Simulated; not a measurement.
H$_{3}$BrO: dielectric-response calculation

System: H$_{3}$BrO (R3m, 5 atoms in the cell).
Method: DFT, PBE, plane waves, PAW, no spin polarisation.

The structure derives from a Materials Project entry. The geometry comes from this level: r2scan-rvv10. Figures and captions count atoms from 1; the log counts them from 0 in places.

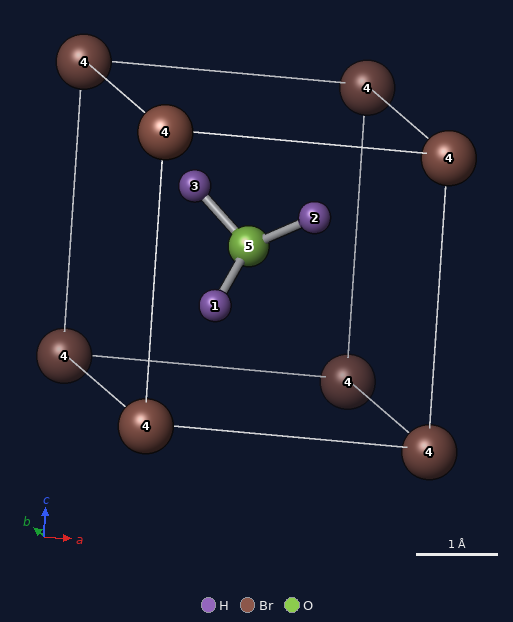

**Figure 1.** The structure as given in the input (ball-and-stick view of the cell of the calculation, seen slightly off an axis; atoms are numbered from 1 in the order of the input). An atom can appear more than once, as a periodic image.

Key numbers

```tsv
quantity	value
outcome	converged
space group (tolerance 0.01 Å)	R3m (160)
electrons treated	16
free energy	−3399.6335 eV
Fermi energy	0.479 eV
gap on the k-point mesh	4.41 eV
ε∞ (xx, yy, zz)	2.62, 2.98, 2.90
Born charges (mean of the diagonal)	O5 (−1.43 e); Br4 (−1.07 e); all 3 H atoms (0.83 e)
hardware	4 threads of Arm Neoverse V1, 24 GiB of memory available, shared host
wall time	25 s (CPU time 96 s)
peak memory	0.62 GiB
```

The program warns: near-symmetries of the structure were not used.

Input file
```yaml
crystal:
  lattice:
    - [3.2155409668, -2.5217953328, 0.1448880325]
    - [3.2155409668, 2.5217953328, 0.1448880325]
    - [-1.4173376019, 0.0, 3.8354469698]
  atoms:
    - { symbol: H, position: [0.3145399558, 0.3145399558, 0.3530748895] }
    - { symbol: H, position: [0.6426907831, 0.3145384164, 0.6812437898] }
    - { symbol: H, position: [0.3145384164, 0.6426907831, 0.6812437898] }
    - { symbol: Br, position: [0.0064089639, 0.0064089639, 0.9893540452] }
    - { symbol: O, position: [0.4632398807, 0.4632398807, 0.5325424857] }
kpoints:
  mp_grid: { grid: [6, 6, 6] }
hamiltonian:
  xc: pbe
scf:
  occupations: { method: fixed }
dielectric: {}
```

Launched with:
```bash
dft run input.yaml --threads 4 --pin off --max-ram 5529MiB --backend cpu --events-out ev --progress --plain --runs-dir out
```

The program's output
```
Warning: 4 symmetry operations that the atoms keep within the bar at which the run's group was sought (crystal.symmetry.tolerance 1.0e-5, or twice it) were not taken beside the 2 unitary ones that the detection took (of a slab, those that keep its plane). If the more symmetric cell is meant, write the vectors of crystal.lattice to more decimals, or, with the positions in fractional coordinates, give it by lengths and angles (which lays the cell in the standard orientation, to which the deck's other Cartesian keys then refer), with the lengths that are meant to be equal typed equal, the angles likewise, and each angle that the symmetry fixes typed at its exact value (of a frozen-density pass: in the run whose state it reads). The detection then takes those 4 too, where the atoms keep them as a group. The lattice (crystal.lattice as typed, or as saved on a frozen-density pass laid at its state's geometry) misses each of them by more than the tolerance, the farthest off changing a squared length by the fraction 8.0e-5. The run does not impose them: its cell is that one, or, where this deck is also told that its lattice was moved onto its group, that cell laid onto the operations that were taken. If the cell is strained on purpose, what lies past the tolerance is rightly left out.
Engine: dft, aarch64-unknown-linux-gnu
Pseudopotentials: kind: paw
Pseudopotential: H, paw, valence charge 1, recommended cutoff 420 eV (normal), H.paw
Pseudopotential: Br, paw, valence charge 7, recommended cutoff 420 eV (normal), Br.paw
Pseudopotential: O, paw, valence charge 6, recommended cutoff 420 eV (normal), O.paw
Functional definition: PBE
  parameter kappa = 0.804
  parameter beta = 0.06672455060314922
  exchange = pbe_x(kappa = kappa, mu = beta*pi^2/3)
  correlation = pbe_c(beta = beta)
Crystal: 5 atoms, lattice volume = 63.239 Å³
Basis set: ecut = 420 eV, 1239 PW (Γ), exchange–correlation on 60×60×60 points (8 copies of the dense FFT grid, shifted against one another)
Bands: 13, of which v1, the nominal top of the filled ones, is band 8 counted from 1 (7 counted from 0)
Symmetry: 2 space group operations
k-points: 112 of 216 (irreducible under 1 space group operation, time reversal used)
Non-local potential: H, projectors of the file, l = 0: 2, l = 1: 1
Non-local potential: Br, projectors of the file, l = 0: 2, l = 1: 2, l = 2: 2
Non-local potential: O, projectors of the file, l = 0: 2, l = 1: 2, l = 2: 1
PAW form: soft (Blöchl's): semilocal exchange-correlation on the pseudo side does not see the compensation charge
PAW one-centre angular grid: H, 110 points (default); XC on 64 Gauss nodes
PAW one-centre angular grid: Br, 110 points (default); XC on 64 Gauss nodes
PAW one-centre angular grid: O, 110 points (default); XC on 64 Gauss nodes
Initial density: superposition of atomic densities (neutral atoms: chi_scale 0, normalization atom), corrected by the library's trained network
Initial wavefunctions: pseudopotential atomic-orbital guess
Functional: x = pbe(κ = 0.804, μ = 0.2195149727645171), c = pbe(β = 0.06672455060314922)
SCF iter   1: F=—  HF=-3399.641147 eV  |F-HF|=—  |Δ(HF+E_count)|=         —  Δρ=4.51e-3  dr2=1.74e-2  ethr=1.77e-3  ⟨swp⟩=6.1  Hψ=7962  notcnv=0  defer=329
preconditioner: auto → none  [insulator: Δε(μ)=4.523 eV  Ē_g=14.016 eV  n_scr=12 (ndim 8)  ℏωp=17.5 eV  f_vac=0.061  ε∞_Penn≈2.6]
SCF iter   2: F=—  HF=-3399.634632 eV  |F-HF|=—  |Δ(HF+E_count)|=   6.51e-3  Δρ=3.29e-3  dr2=4.37e-3  ethr=1.09e-4  ⟨swp⟩=2.4  Hψ=3289  notcnv=0  defer=330
SCF iter   3: F=—  HF=-3399.633505 eV  |F-HF|=—  |Δ(HF+E_count)|=   1.13e-3  Δρ=7.40e-4  dr2=2.64e-4  ethr=2.73e-5  ⟨swp⟩=2.0  Hψ=2253  notcnv=0  defer=332
SCF iter   4: F=—  HF=-3399.633470 eV  |F-HF|=—  |Δ(HF+E_count)|=   3.47e-5  Δρ=1.52e-4  dr2=9.65e-6  ethr=1.65e-6  ⟨swp⟩=2.0  Hψ=2363  notcnv=0  defer=329
SCF iter   5: F=—  HF=-3399.633472 eV  |F-HF|=—  |Δ(HF+E_count)|=   2.18e-6  Δρ=4.21e-5  dr2=6.09e-7  ethr=6.03e-8  ⟨swp⟩=2.3  Hψ=2085  notcnv=0  defer=223
SCF iter   6: F=—  HF=-3399.633475 eV  |F-HF|=—  |Δ(HF+E_count)|=   2.56e-6  Δρ=6.69e-6  dr2=1.90e-8  ethr=3.81e-9  ⟨swp⟩=2.0  Hψ=2128  notcnv=0  defer=112
SCF iter   7: F=—  HF=-3399.633475 eV  |F-HF|=—  |Δ(HF+E_count)|=   2.97e-8  Δρ=1.23e-6  dr2=4.48e-10  ethr=1.19e-10  ⟨swp⟩=2.2  Hψ=2148  notcnv=0  defer=112
SCF iter   8: F=-3399.633475 eV  HF=-3399.633475 eV  |F-HF|=2.27e-12  |Δ(HF+E_count)|=  7.80e-10  Δρ=2.43e-7  dr2=3.49e-11  ethr=1.00e-12  ⟨swp⟩=9.8  Hψ=6508  notcnv=0
SCF 1 converged in 8 iterations: F = -3399.633475 eV  dr2 = 3.49e-11
  greatest PAW one-centre occupation: 0.914 electrons in one spin orbital (limit 2), on the Br atom at site 3 (counted from 0), in its partial waves of l = 0
NSCF: frozen V_eff on 6 k-points
DFPT response loops at Γ: preconditioner auto → none (the input reference at scf.mixing.eps_inf says where Resta's filter doesn't serve); β = 0.50; Broyden in place of MSR1
── the response to a field inside a basis, on 6×6×6 k-points: an SCF that follows is theirs, and a resumed run solves both again ──
Bands: 9, of which v1, the nominal top of the filled ones, is band 8 counted from 1 (7 counted from 0)
k-points: 63 of 216 (time reversal used)
Initial density: handed on by an earlier stage of this run
Initial wavefunctions: pseudopotential atomic-orbital guess (no wavefunctions were taken with the density)
Eigensolver: Dense (63 Hₖ)
SCF iter   1: F=—  HF=-3399.638774 eV  |F-HF|=—  |Δ(HF+E_count)|=         —  Δρ=5.09e-4  dr2=2.34e-5  ethr=1.00e-1
preconditioner: auto → none  [insulator: Δε(μ)=4.824 eV  Ē_g=11.951 eV  n_scr=12 (ndim 8)  ℏωp=17.5 eV  f_vac=0.051  ε∞_Penn≈3.1]
SCF iter   2: F=—  HF=-3399.638789 eV  |F-HF|=—  |Δ(HF+E_count)|=   1.51e-5  Δρ=2.48e-4  dr2=7.22e-6  ethr=1.46e-7
SCF iter   3: F=—  HF=-3399.638796 eV  |F-HF|=—  |Δ(HF+E_count)|=   7.08e-6  Δρ=1.06e-4  dr2=4.40e-6  ethr=4.51e-8
SCF iter   4: F=-3399.638795 eV  HF=-3399.638795 eV  |F-HF|=9.89e-9  |Δ(HF+E_count)|=   9.77e-7  Δρ=9.22e-6  dr2=1.85e-8  ethr=2.75e-8
SCF 1 converged in 4 iterations: F = -3399.638795 eV  dr2 = 1.85e-8
DFPT response loops at Γ: mixed as the last ones told, above
SCF converged after 8 iterations
Free energy (F): -3399.633475 eV
Harris-Foulkes:  -3399.633475 eV  (|F-HF|=2.27e-12)
Internal energy: -3399.633475 eV  (E = F + TS)
E sigma→0 (E₀):  -3399.633475 eV
Fermi energy:    0.478520 eV
--- Per-component energies (eV) ---
  E_band       = -111.390932
  E_kinetic    = 349.234898
  E_local      = -842.724913  (includes V_loc(G=0)·N_el)
  E_nonlocal   = 123.556497
  E_hartree    = 269.817978
  E_xc         = -363.965172
  E_vxc        = -230.842568  (∫ρ·V_xc dr)
  E_paw        = -2407.140351  (= ΣΔE_a)
  E_vpaw       = -50.250147  (= ΣTr[D̂ρ^β])
  E_aug_tail   = -0.000660  (compensation charges beyond the density's cutoff)
  E_ewald      = -528.411753
  E_smearing   = -0.000000  (= −TS)
  E_closure    = -0.000000  (closes the sum)
  Σ components = -3399.633475   (vs F -3399.633475, Δ=0.00e0)
--- Band table (eV; the first three rows and the last of 112) ---
  k-point 0: bands = ["-21.4176", "-12.4277", "-8.4062", "-8.4062", "-3.6197", "-0.0584", "-0.0583", "0.4785", "4.8899", "8.5363", "8.5366", "10.0004", "10.0005"]
  k-point 1: bands = ["-21.4100", "-12.4619", "-8.3971", "-8.3189", "-3.6481", "-0.4744", "-0.0966", "0.3815", "5.5597", "8.6847", "8.8261", "10.0860", "10.1657"]
  k-point 2: bands = ["-21.3947", "-12.5287", "-8.3787", "-8.1356", "-3.7072", "-1.2179", "-0.1737", "0.3095", "6.8210", "9.1454", "9.1455", "10.1709", "10.4637"]
  k-point 111: bands = ["-21.3674", "-12.1821", "-8.4597", "-8.4596", "-3.8943", "-1.0640", "-0.8644", "-0.8643", "7.2889", "9.0164", "9.0166", "10.9114", "12.5968"]
--- Dielectric response (ions clamped): 3 representative field directions + reference, inside a basis on a mesh of 216 k-points (Σ response iterations 15) ---
  ε∞ (high-frequency dielectric tensor):
        2.620634    -0.000000     0.161189
       -0.000000     2.977457    -0.000000
        0.161189    -0.000000     2.904540
  Born effective charges Z* (e; rows j = field, columns β = displacement):
    site 0:
         0.98000    0.00000    0.76908
         0.00000    0.17075   -0.00000
         0.87387   -0.00000    1.34728
    site 1:
         0.30386   -0.03007   -0.04134
         0.05251    1.46944   -0.84650
        -0.09372   -0.80892    0.72521
    site 2:
         0.30386    0.03007   -0.04134
        -0.05251    1.46944    0.84650
        -0.09372    0.80892    0.72521
    site 3:
        -0.79944   -0.00000   -0.20190
        -0.00000   -1.24826    0.00000
        -0.20187    0.00000   -1.15561
    site 4:
        -0.78829    0.00000   -0.48449
         0.00000   -1.86137    0.00000
        -0.48456    0.00000   -1.64209
  Z* charge neutrality: 2.802e-3 e pre-enforcement
  solved inside a basis spanned on kpoints, on 6×6×6 k-points, its susceptibility summed on 10×10×10: ε∞ is read to err by 7.6e-3, Z* by 9.6e-3 e (field_mesh: kpoints solves on kpoints); Z* is corrected for what the basis lacks
```

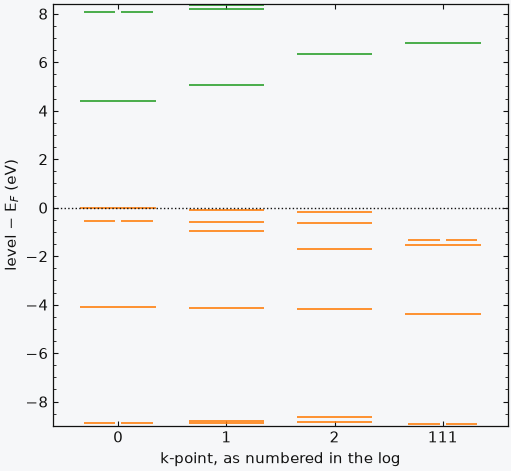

**Figure 2.** Kohn–Sham levels near the Fermi level (dotted) at the few k-points that the log prints; levels within 0.02 eV of each other stand side by side. Among these points the highest filled and lowest empty levels are 4.41 eV apart, which is the gap on the mesh.
